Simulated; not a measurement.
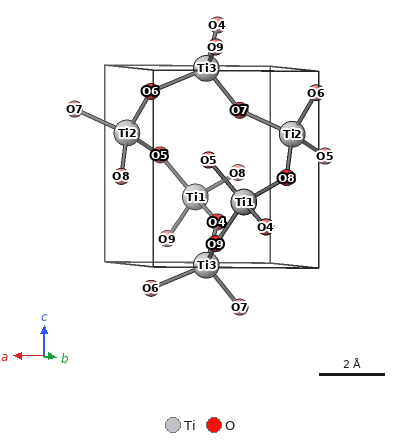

**Figure 1.** The structure as given in the input (ball-and-stick view of the cell of the calculation, seen at an oblique angle; neighbours outside the cell are drawn fainter; atoms are numbered from 1 in the order of the input). An atom can appear more than once, as a periodic image. Near neighbours in the periodic cell (some may lie outside the picture): Ti has 4 O at 1.73 to 1.88 Å; O has 2 Ti at 1.73 to 1.88 Å.

## Single-point calculation of TiO2

TiO2 (P3₁21, 9 atoms in the cell), computed with DFT PBEsol, scalar-relativistic, plane waves, PAW, spin-polarised.

The structure derives from an entry of the Crystallography Open Database. Figures and captions count atoms from 1; the log counts them from 0 in places.

The program's output
```
Engine: dft, x86_64-unknown-linux-gnu
Pseudopotentials: kind: paw
Pseudopotential: Ti, paw, valence charge 12, recommended cutoff 420 eV (normal), Ti.paw
Pseudopotential: O, paw, valence charge 6, recommended cutoff 420 eV (normal), O.paw
Functional definition: PBEsol
  exchange = pbesol_x
  correlation = pbesol_c
Crystal: 9 atoms, lattice volume = 148.689 Å³
Basis set: ecut = 420 eV, 2943 PW (Γ), exchange–correlation on 72×72×90 points (8 copies of the dense FFT grid, shifted against one another)
Bands: 47, of which v1, the nominal top of the filled ones, is band 36 counted from 1 (35 counted from 0)
Symmetry: 6 space group operations
Space group: P3121 (ITA 152), of the structure as read, at distance tolerance 5.3e-5 Å
Magnetic group: BNS 152.33 (UNI 1263), of the structure as read, at distance tolerance 5.3e-5 Å
k-points: 24 of 144 (time reversal used)
Non-local potential: Ti, projectors of the file, l = 0: 3, l = 1: 2, l = 2: 3, l = 3: 1
Non-local potential: O, projectors of the file, l = 0: 2, l = 1: 2, l = 2: 1
PAW form: soft (Blöchl's): semilocal exchange-correlation on the pseudo side does not see the compensation charge
PAW frozen core: Ti, regenerated for the run's functional, and the local potential with it (the file was generated under x = pbe(κ = 0.804, μ = 0.2195149727645171), c = pbe(β = 0.06672455060314922))
PAW frozen core: O, regenerated for the run's functional, and the local potential with it (the file was generated under x = pbe(κ = 0.804, μ = 0.2195149727645171), c = pbe(β = 0.06672455060314922))
PAW one-centre angular grid: Ti, 590 points (default); XC on 64 Gauss nodes
PAW one-centre angular grid: O, 110 points (default); XC on 64 Gauss nodes
Initial density: superposition of atomic densities (chi_scale 0.1, normalization cell, long waves kept (reshape's long-wave potential 0.01 eV rms))
Starting moments: Σ|m| = 3 μB on 3 of 9 sites
Initial wavefunctions: pseudopotential atomic-orbital guess
Functional: x = pbesol(κ = 0.804, μ = 0.12345679012345678), c = pbesol(β = 0.046)
SCF iter   1: F=—  HF=-10799.372140 eV  |F-HF|=—  |Δ(HF+E_count)|=         —  Δρ=5.55e-2 (↑3.19e-2 ↓5.55e-2)  dr2=6.63e0  dr2_m=1.68e0  M=0.000 μB ∫|m|=0.785 μB  β_m=0.30  ethr=3.10e-3  ⟨swp⟩=4.3  Hψ=8655  notcnv=0
preconditioner: auto → Resta (q_TF=auto, 2.418 Å⁻¹)  ε∞=5.3  [insulator: Δε(μ)=2.766 eV  Ē_g=10.131 eV  σ=0.100 eV  W_gap=1.00  n_scr=28 (ndim 8)  ℏωp=21.1 eV  f_vac=0.063  D(μ)=0.00/eV (n_scr^D=0)  ε∞_Penn≈5.3]
spin=Collinear: Resta preconditioning applied to the charge; magnetization (m = ρ↑ − ρ↓) channel mixes plain (no charge-response kernel on spin).
SCF iter   2: F=—  HF=-10798.518150 eV  |F-HF|=—  |Δ(HF+E_count)|=   8.54e-1  Δρ=3.83e-2 (↑2.62e-2 ↓3.83e-2)  dr2=3.44e0  dr2_m=9.12e-1  M=0.000 μB ∫|m|=0.593 μB  β_m=0.30  ethr=3.10e-3  ⟨swp⟩=3.0  Hψ=3883  notcnv=0  defer=161
SCF iter   3: F=—  HF=-10797.684349 eV  |F-HF|=—  |Δ(HF+E_count)|=   8.34e-1  Δρ=2.28e-2 (↑2.28e-2 ↓1.92e-2)  dr2=2.92e-1  dr2_m=5.01e-1  M=0.000 μB ∫|m|=0.443 μB  β_m=0.30  ethr=3.10e-3  ⟨swp⟩=2.9  Hψ=3914  notcnv=0  defer=163
SCF iter   4: F=—  HF=-10797.747472 eV  |F-HF|=—  |Δ(HF+E_count)|=   6.31e-2  Δρ=1.66e-2 (↑1.66e-2 ↓1.29e-2)  dr2=1.11e-1  dr2_m=2.71e-1  M=0.000 μB ∫|m|=0.346 μB  β_m=0.30  ethr=4.06e-4  ⟨swp⟩=2.1  Hψ=2967  notcnv=0  defer=174
SCF iter   5: F=—  HF=-10797.817655 eV  |F-HF|=—  |Δ(HF+E_count)|=   7.02e-2  Δρ=1.06e-2 (↑1.06e-2 ↓1.05e-2)  dr2=1.78e-2  dr2_m=1.46e-1  M=0.000 μB ∫|m|=0.279 μB  β_m=0.30  ethr=1.55e-4  ⟨swp⟩=2.1  Hψ=3732  notcnv=0  defer=174
SCF iter   6: F=—  HF=-10797.849817 eV  |F-HF|=—  |Δ(HF+E_count)|=   3.22e-2  Δρ=7.93e-3 (↑7.57e-3 ↓7.93e-3)  dr2=6.51e-3  dr2_m=7.95e-2  M=0.000 μB ∫|m|=0.223 μB  β_m=0.30  ethr=2.48e-5  ⟨swp⟩=2.0  Hψ=2848  notcnv=0  defer=174
SCF iter   7: F=—  HF=-10797.874048 eV  |F-HF|=—  |Δ(HF+E_count)|=   2.42e-2  Δρ=5.74e-3 (↑5.64e-3 ↓5.74e-3)  dr2=6.63e-4  dr2_m=4.39e-2  M=0.000 μB ∫|m|=0.179 μB  β_m=0.30  ethr=9.04e-6  ⟨swp⟩=2.0  Hψ=3633  notcnv=0  defer=174
Mixer restart at iter 7: flushing history
spin-set hold released at iteration 7 (site moments contracting): the magnetisation degrees of freedom join the quasi-Newton model from the next iteration; the mixer history was flushed
SCF iter   8: F=—  HF=-10797.881005 eV  |F-HF|=—  |Δ(HF+E_count)|=   6.96e-3  Δρ=4.25e-3 (↑4.24e-3 ↓4.25e-3)  dr2=3.74e-4  dr2_m=2.45e-2  M=0.000 μB ∫|m|=0.143 μB  β_m=0.65  ethr=9.21e-7  ⟨swp⟩=2.0  Hψ=2844  notcnv=0  defer=174
SCF iter   9: F=—  HF=-10797.890641 eV  |F-HF|=—  |Δ(HF+E_count)|=   9.64e-3  Δρ=5.95e-4 (↑3.12e-4 ↓5.95e-4)  dr2=1.90e-4  dr2_m=2.65e-4  M=0.000 μB ∫|m|=0.025 μB  β_m=0.82  ethr=5.20e-7  ⟨swp⟩=3.0  Hψ=4203  notcnv=0  defer=174
SCF iter  10: F=—  HF=-10797.890892 eV  |F-HF|=—  |Δ(HF+E_count)|=   2.51e-4  Δρ=4.73e-4 (↑4.73e-4 ↓1.75e-4)  dr2=5.49e-4  dr2_m=4.06e-5  M=0.000 μB ∫|m|=0.010 μB  β_m=0.74  ethr=2.64e-7  ⟨swp⟩=2.4  Hψ=3928  notcnv=0  defer=174
SCF iter  11: F=—  HF=-10797.890827 eV  |F-HF|=—  |Δ(HF+E_count)|=   6.48e-5  Δρ=1.11e-4 (↑3.32e-5 ↓1.11e-4)  dr2=2.00e-5  dr2_m=4.87e-6  M=0.000 μB ∫|m|=0.004 μB  β_m=0.81  ethr=2.64e-7  ⟨swp⟩=2.1  Hψ=3328  notcnv=0  defer=174
SCF iter  12: F=—  HF=-10797.890812 eV  |F-HF|=—  |Δ(HF+E_count)|=   1.54e-5  Δρ=1.34e-5 (↑1.07e-5 ↓1.34e-5)  dr2=1.15e-6  dr2_m=7.90e-8  M=0.000 μB ∫|m|=0.001 μB  β_m=0.90  ethr=2.77e-8  ⟨swp⟩=2.1  Hψ=2962  notcnv=0  defer=174
SCF iter  13: F=—  HF=-10797.890813 eV  |F-HF|=—  |Δ(HF+E_count)|=   1.10e-6  Δρ=4.73e-6 (↑4.73e-6 ↓4.59e-6)  dr2=1.48e-7  dr2_m=3.03e-10  M=0.000 μB ∫|m|=0.000 μB  β_m=0.90  ethr=1.60e-9  ⟨swp⟩=2.4  Hψ=3326  notcnv=0  defer=174
iter 14 did not close the SCF: its close was put off for a magnetic moment that had not settled (scf_convergence_deferred on its scf_iter line)
SCF iter  14: F=-10797.890813 eV  HF=-10797.890813 eV  |F-HF|=8.31e-9  |Δ(HF+E_count)|=   1.69e-7  Δρ=1.61e-6 (↑1.23e-6 ↓1.61e-6)  dr2=9.53e-9  dr2_m=1.58e-9  M=0.000 μB ∫|m|=0.000 μB  β_m=0.95  ethr=1.39e-10  ⟨swp⟩=11.1  Hψ=8733  notcnv=0
SCF iter  15: F=-10797.890813 eV  HF=-10797.890813 eV  |F-HF|=2.78e-10  |Δ(HF+E_count)|=   1.18e-8  Δρ=2.33e-7 (↑2.33e-7 ↓1.96e-7)  dr2=2.94e-10  dr2_m=2.45e-11  M=0.000 μB ∫|m|=0.000 μB  ethr=1.32e-11  ⟨swp⟩=1.4  Hψ=5616  notcnv=0
WARN: the starting moments were not kept: the SCF closed with an absolute magnetisation of 8.3e-6 μB, where they sum to 3 μB in size (3 sites). That is at most 0.1 of that sum. Measured as dr2_m measures the in/out step, that magnetisation stands 7.8e-12 eV from none, at or under the dr2_threshold of 1.0e-7 eV: it is no larger than a step whose dr2_m would equal this threshold. The system may hold no moment; this SCF shows only that its start led to no more than that. To try another start: raise the starting moments (crystal.atoms[].spin, magnetization.per_species, magnetization.initial_magnetization, or on a non-collinear deck that types none of these the spinor_matrix: blocks that start its atoms; where the total moment is fixed, keep their sum and leave initial_magnetization as it is; typed ones take the place of any that the run laid by itself, positive ones on a crystal's lanthanoids without a Hubbard term where scf.initial_density.shell_occupations: [] is typed) or, if the notice of its spin-set hold's release reads "site moments contracting" or "site moments show no strong build", lengthen the hold (scf.mixing.spin_hold: { on: { confirm: 4 } }). Each may lead to a state that holds a moment. A second SCF, from the converged charge density, with the starting moments and any scf.initial_density.shell_occupations laid on it anew, would have followed, and was not run: the deck does not ask for one (magnetization.retry_lost_moments is false, the default). To let it run, set magnetization.retry_lost_moments: true and run the deck again, where that key's refused combinations let it; where memory then withholds it, that run's warning says so.
SCF 1 converged in 15 iterations: F = -10797.890813 eV  dr2 = 2.94e-10
  greatest PAW one-centre occupation: 0.999 electrons in one spin orbital (limit 2), on the Ti atom at site 0 (counted from 0), in its partial waves of l = 0
```

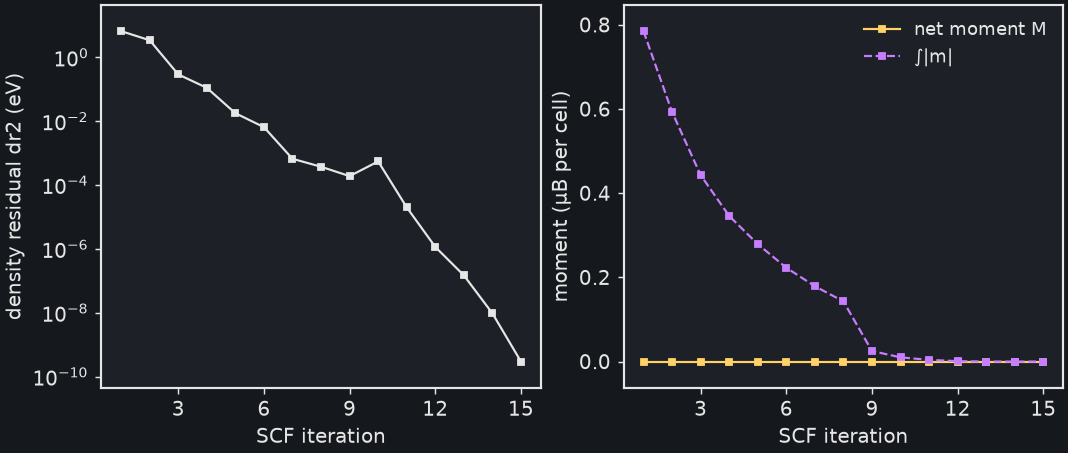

**Figure 2.** Convergence of the self-consistent field: density residual dr2 and magnetic moment against the SCF iteration. The residual comes down, with one marked jump up, by a factor of about 3, at step 10. The net moment stays at 0.0 μB per cell, and ∫|m| falls to zero.

```
SCF converged after 15 iterations
Magnetization: 0.0000 μB (36.0000 up, 36.0000 down)
Absolute magnetization: 0.0000 μB (∫|ρ↑−ρ↓|, with the PAW one-centre terms)
Spin contamination: 0.0000 ħ² per cell (⟨S²⟩ above its minimum at these occupations)
Per-site moments (μB) at R_I (Å): [(-2.8003574598048906e-7, 0.7140900016347067), (-2.800357460078719e-7, 0.7140900016347065), (-2.8003574599547704e-7, 0.7140900016347068), (6.773127327452155e-7, 0.7140900016347068), (6.773127327802141e-7, 0.7140900016347067), (6.773127328772265e-7, 0.7140900016347065), (6.773127329363596e-7, 0.7140900016347068), (6.77312733035741e-7, 0.714090001634707), (6.77312732877176e-7, 0.7140900016347067)]
Free energy (F): -10797.890813 eV
Harris-Foulkes:  -10797.890813 eV  (|F-HF|=2.78e-10)
Internal energy: -10797.890813 eV  (E = F + TS)
E sigma→0 (E₀):  -10797.890813 eV
Fermi energy:    4.149512 eV
--- Per-component energies (eV) ---
  E_band       = -979.004372
  E_kinetic    = 1869.525207
  E_local      = -7227.666305  (includes V_loc(G=0)·N_el)
  E_nonlocal   = 305.892013
  E_hartree    = 2858.656260
  E_xc         = -726.741057
  E_vxc        = -924.345721  (∫ρ·V_xc dr)
  E_paw        = -3977.846024  (= ΣΔE_a)
  E_vpaw       = -719.736844  (= ΣTr[D̂ρ^β])
  E_aug_tail   = 0.015032  (compensation charges beyond the density's cutoff)
  E_ewald      = -3900.355820
  E_core_change = 0.629880  (= ΣΔE_core)
  E_smearing   = -0.000000  (= −TS)
  E_closure    = -0.000000  (closes the sum)
  Σ components = -10797.890813   (vs F -10797.890813, Δ=0.00e0)
--- Forces (eV/Å), atoms counted from 1 ---
  atom   1  Ti    -2.08758373    -0.00000000    -0.00000000
  atom   2  Ti     1.04379187    -1.80790054     0.00000000
  atom   3  Ti     1.04379187     1.80790054     0.00000000
  atom   4  O      0.39940612    -1.27346459     1.30658458
  atom   5  O      0.90314963     0.98262814     1.30658458
  atom   6  O     -1.30255574     0.29083645     1.30658458
  atom   7  O     -1.30255574    -0.29083645    -1.30658458
  atom   8  O      0.39940612     1.27346459    -1.30658458
  atom   9  O      0.90314963    -0.98262814    -1.30658458
  max |Σ_I F_I| component: 4.44e-16 eV/Å
--- Stress (GPa, compression-positive) ---
        1.743813       0.000000       0.000000
        0.000000       1.743813       0.000000
        0.000000       0.000000       6.410391
  P = ⅓ Tr σ = 3.2993 GPa (32.993 kbar)
--- Band table (eV; the first three rows and the last of 48) ---
  k-point 0 ↑: bands = ["-52.5710", "-52.5535", "-52.5535", "-29.2393", "-29.2393", "-29.2076", "-29.1568", "-29.1568", "-29.0248", "-29.0102", "-28.9488", "-28.9488", "-13.7478", "-13.0803", "-13.0803", "-12.9916", "-12.9916", "-12.9844", "-0.7193", "-0.7193", "-0.3756", "-0.3756", "-0.2859", "-0.2186", "-0.1944", "-0.1944", "-0.0904", "0.7238", "0.7238", "0.7937", "1.4874", "1.4874", "1.5444", "1.9641", "1.9860", "1.9860", "6.0421", "6.5760", "6.5760", "7.0215", "7.0215", "7.1650", "7.6732", "7.8679", "7.8679", "8.4526", "8.6704"]
  k-point 1 ↑: bands = ["-52.5694", "-52.5593", "-52.5492", "-29.2659", "-29.2138", "-29.2060", "-29.1671", "-29.1329", "-29.0507", "-28.9956", "-28.9658", "-28.9349", "-13.6829", "-13.2863", "-12.9971", "-12.9899", "-12.9874", "-12.9334", "-0.7274", "-0.6966", "-0.5435", "-0.4335", "-0.3785", "-0.1713", "-0.0414", "-0.0153", "0.0016", "0.6433", "0.6557", "0.6821", "1.3502", "1.5042", "1.5722", "2.0340", "2.0441", "2.1097", "6.2095", "6.2480", "6.7337", "6.8511", "6.9474", "6.9474", "7.7731", "7.9772", "7.9933", "8.5968", "8.9186"]
  k-point 2 ↑: bands = ["-52.5651", "-52.5651", "-52.5477", "-29.2764", "-29.2048", "-29.2048", "-29.1702", "-29.0925", "-29.0925", "-28.9811", "-28.9811", "-28.9295", "-13.5100", "-13.5100", "-12.9938", "-12.9938", "-12.9836", "-12.8867", "-0.7186", "-0.6314", "-0.6128", "-0.6128", "-0.2825", "-0.2825", "0.1061", "0.1490", "0.1490", "0.4968", "0.4968", "0.6079", "1.4166", "1.4166", "1.5547", "2.0949", "2.0949", "2.2140", "6.0909", "6.5545", "6.5545", "6.7610", "6.7838", "6.7838", "7.9410", "7.9410", "8.1232", "9.0927", "9.0927"]
  k-point 23 ↓: bands = ["-52.5651", "-52.5564", "-52.5564", "-29.2485", "-29.2485", "-29.2366", "-29.1197", "-29.1197", "-29.0613", "-28.9799", "-28.9604", "-28.9604", "-13.4597", "-13.2528", "-13.2528", "-13.0063", "-12.9387", "-12.9387", "-0.7127", "-0.7127", "-0.4127", "-0.4127", "-0.3874", "-0.3687", "0.0418", "0.0418", "0.1969", "0.2456", "0.6335", "0.6335", "1.3738", "1.3738", "1.4135", "1.8394", "1.8394", "1.9841", "6.7570", "6.7570", "6.8587", "7.1173", "7.2298", "7.2298", "7.6568", "8.1510", "8.1510", "8.7608", "8.7608"]
--- Löwdin populations: 9 sites ---
  site symbol       q [e]    m [muB]
     0     Ti     10.7028    -0.0000
     1     Ti     10.7028    -0.0000
     2     Ti     10.7028    -0.0000
     3      O      6.6047     0.0000
     4      O      6.6047     0.0000
     5      O      6.6047     0.0000
     6      O      6.6047     0.0000
     7      O      6.6047     0.0000
     8      O      6.6047     0.0000
  spilling = 0.003662 (of n_electrons = 72.000000)
```

File populations.tsv
```
# site	symbol	l	j	q_up	q_dn
# orbitals = lowdin
# n_electrons = 72.000000
# spilling = 0.003662
0	Ti	0_3S	-	0.971127	0.971127
0	Ti	0_4S	-	0.188455	0.188455
0	Ti	1_3P	-	2.984681	2.984681
0	Ti	2_3D	-	1.207114	1.207115
1	Ti	0_3S	-	0.971127	0.971127
1	Ti	0_4S	-	0.188455	0.188455
1	Ti	1_3P	-	2.984681	2.984681
1	Ti	2_3D	-	1.207114	1.207115
2	Ti	0_3S	-	0.971127	0.971127
2	Ti	0_4S	-	0.188455	0.188455
2	Ti	1_3P	-	2.984681	2.984681
2	Ti	2_3D	-	1.207114	1.207115
3	O	0_2S	-	0.878368	0.878368
3	O	1_2P	-	2.423974	2.423973
4	O	0_2S	-	0.878368	0.878368
4	O	1_2P	-	2.423974	2.423973
5	O	0_2S	-	0.878368	0.878368
5	O	1_2P	-	2.423974	2.423973
6	O	0_2S	-	0.878368	0.878368
6	O	1_2P	-	2.423974	2.423973
7	O	0_2S	-	0.878368	0.878368
7	O	1_2P	-	2.423974	2.423973
8	O	0_2S	-	0.878368	0.878368
8	O	1_2P	-	2.423974	2.423973
```

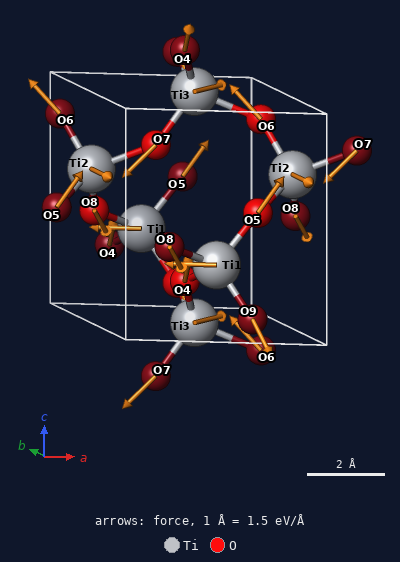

**Figure 3.** Forces on the atoms as orange arrows (ball-and-stick view of the cell of the calculation, seen slightly off an axis; neighbours outside the cell are drawn fainter; atoms are numbered from 1 in the order of the input). The largest act on all 3 Ti atoms (2.09 eV/Å); all 6 O atoms (1.87 eV/Å). The geometry is not a stationary point of this energy.

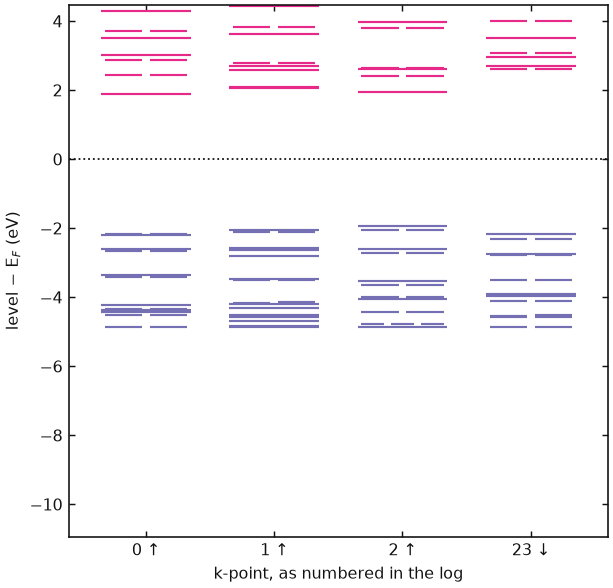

**Figure 4.** Kohn–Sham levels near the Fermi level (dotted) at the few k-points that the log prints; levels within 0.02 eV of each other stand side by side. Among these points the highest filled and lowest empty levels are 3.83 eV apart; the gap on the full mesh, 3.79 eV, has an edge at a point that isn't printed.

This output came from the following input.

The input
```yaml
crystal:
  lattice:
    - [5.2909998218, 0.0, 0.0]
    - [-2.6454999109, 4.5821402571, 0.0]
    - [0.0, 0.0, 6.133]
  atoms:
    - { symbol: Ti, position: [0.453, 0.0, 0.3333333333], spin: 1.0 }
    - { symbol: Ti, position: [0.0, 0.453, 0.6666666667], spin: 1.0 }
    - { symbol: Ti, position: [0.547, 0.547, 0.0], spin: 1.0 }
    - { symbol: O, position: [0.408, 0.303, 0.215] }
    - { symbol: O, position: [0.697, 0.105, 0.5483333333] }
    - { symbol: O, position: [0.895, 0.592, 0.8816666667] }
    - { symbol: O, position: [0.303, 0.408, 0.785] }
    - { symbol: O, position: [0.105, 0.697, 0.4516666667] }
    - { symbol: O, position: [0.592, 0.895, 0.1183333333] }
basis:
  ecutwfc: 420
kpoints:
  mp_grid: { grid: [6, 6, 4] }
hamiltonian:
  xc: pbesol
scf:
  occupations: { method: gaussian, width: 0.1 }
  lower_state_search: "off"
output:
  forces: true
  stress: true
  eigenvalues: true
  populations: true
magnetization:
  spin_polarized: true
```

Run as:
```bash
dft run input.yaml --threads 4 --pin off --max-ram 10240MiB --backend cpu --events-out ev --progress --plain --runs-dir out
```

Results in brief

- outcome: converged
- space group (tolerance 0.01 Å): P3₁21 (152)
- electrons treated: 72
- free energy: −10797.8908 eV
- Fermi energy: 4.150 eV
- gap on the k-point mesh: 3.79 eV
- net moment of the cell: 0.00 μB
- integrated absolute moment: 0.00 μB
- pressure: 3.30 GPa
- largest force (length of the vector): 2.088 eV/Å
- hardware: 4 threads of Intel Xeon @ 2.90GHz (Ice Lake), 32 GiB of memory available, shared host
- wall time: 10 s (CPU time 39 s)
- peak memory: 0.65 GiB

Remarks

The program warns: some starting moments were not kept.
